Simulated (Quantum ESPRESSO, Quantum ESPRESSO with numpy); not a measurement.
## CaS (Oldhamite): |S| of electrons against n = N_ionised, fitted and tested on a withheld row

The database entry behind the starting cell differs from later determinations by our own check (0.1 to 0.3 % short, probably kX units), so it need not match the best structure at ambient conditions.

System: CaS (Oldhamite), 1 Ca and 1 S in the cell, space group Fm-3m. Cell as run: a = 4.021, b = 4.021, c = 4.021 Å, angles 60.0, 60.0, 60.0°, 2 atoms. From the study “CaS (Oldhamite): polar coupling, polarons and model mobilities”.

Method: DFT LDA, scalar-relativistic, plane waves, PseudoDojo norm-conserving pseudopotentials (Quantum ESPRESSO 7.5). Settings shared by all rows: cutoff 72 Ry, fixed occupations. The continuum model cannot tell whether a carrier traps itself on a few atoms, as holes do in many halides and oxides. Two models stand side by side: the polaron model dresses the carrier and counts polar modes alone, while the relaxation-time model keeps the bare mass and adds acoustic and impurity scattering, so their mobilities need not agree. Hellwarth's formula also reads low where kT is well under the phonon energy, by about 3kT/2ħω. These are closed-form models on parabolic, isotropic bands, good for trends.

Parabolic valleys; elastic rates added, polar scattering with in-scattering (Rode's ladder).

The table, with one value held back:

| n = N_ionised (cm⁻³) | \|S\| of electrons (μV/K) |
| --- | --- |
| 1.000e15 | 1051 |
| 1.000e16 | 853 |
| 1.000e17 | ? |
| 1.000e18 | 466 |
| 1.000e19 | 281 |
| 1.000e20 | 122 |

**Question.** What |S| of electrons should the row at n = N_ionised = 1.000e17 cm⁻³ hold? Fit a suitable law to the other rows.

**Law.** For a non-degenerate semiconductor the Seebeck coefficient moves by (k/e) ln 10 = 198 μV/K for each decade of carriers, a straight line in log10 n. Only rows with |S| over 200 μV/K (a picked bound, near the onset of degeneracy) and past any maximum of |S| are used. In symbols, S = c0 + c1 log10 n, with |S| of electrons in μV/K.

**Fit.** Least squares on 4 rows: the means are 17 for log10 n and 662.75 for the value; the sums about the means are Sxx = 10 and Sxy = -1927. So c1 = Sxy/Sxx = -192.7 and c0 = 662.75 − c1 × 17 = 3938.65.

| n = N_ionised (cm⁻³) | log10 n | computed | fit | computed − fit |
| --- | --- | --- | --- | --- |
| 1.000e15 | 15 | 1051 | 1048.2 | 2.8 |
| 1.000e16 | 16 | 853 | 855.5 | -2.5 |
| 1.000e18 | 18 | 466 | 470.1 | -4.1 |
| 1.000e19 | 19 | 281 | 277.4 | 3.6 |

The slope is -193 μV/K a decade, 97 % of the non-degenerate 198.

**Prediction.** At n = N_ionised = 1.000e17 cm⁻³, log10 n = 17, so the law predicts 662.8 μV/K. The computed value is 657 μV/K, 5.8 below the prediction (0.9 % of it). The row lies between fitted rows, so this is an interpolation. The miss is 1.7 times the rms residual of the fit, 3.3.

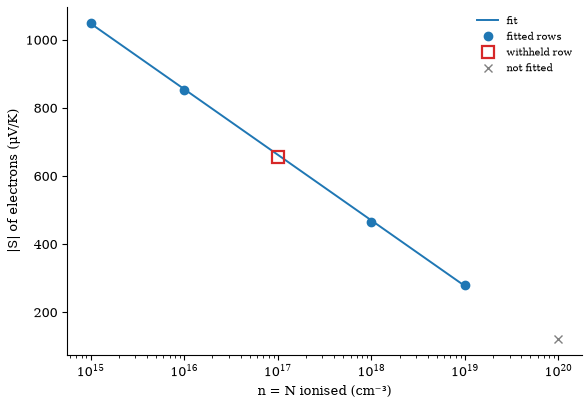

The rows, the fitted law and the withheld row.

Wall times in the study that this comes from, which may hold more runs than are used here (LDA, CaS, 2 atoms, cutoff 72 Ry), on shared hosts:

| program | run | k-mesh | dense mesh | hardware | runs | wall time |
| --- | --- | --- | --- | --- | --- | --- |
| Quantum ESPRESSO's pw.x | SCF | 6×6×6 | – | 4 MPI ranks of Intel Xeon 6975P-C (Granite Rapids) | 7 | 2.4 to 5 s each |
| Quantum ESPRESSO's pw.x | SCF | 8×8×8 | – | 4 MPI ranks of Intel Xeon 6975P-C (Granite Rapids) | 1 | 5.5 s |
| Quantum ESPRESSO's pw.x | states at fixed density | 20×20×20 | 20×20×20 | 4 MPI ranks of Intel Xeon 6975P-C (Granite Rapids) | 1 | 29 s |
| Quantum ESPRESSO's pw.x | bands at fixed density | – | – | 4 MPI ranks of Intel Xeon 6975P-C (Granite Rapids) | 7 | 1.3 to 12 s each |
| Quantum ESPRESSO's ph.x | phonons by linear response | 8×8×8 | – | 4 MPI ranks of Intel Xeon 6975P-C (Granite Rapids) | 1 | 67 s |
| Quantum ESPRESSO's dynmat.x | zone-centre modes, IR and Raman | 8×8×8 | – | 1 thread of Intel Xeon 6975P-C (Granite Rapids) | 2 | 0.57 s each |

Each time is that of one step. Some steps read the files of earlier runs, which need not all be listed here.

[Hosts, paths, dates, database ids (printed as entryN), source tags and the programs' standing remarks are cut or masked in the printed files.]
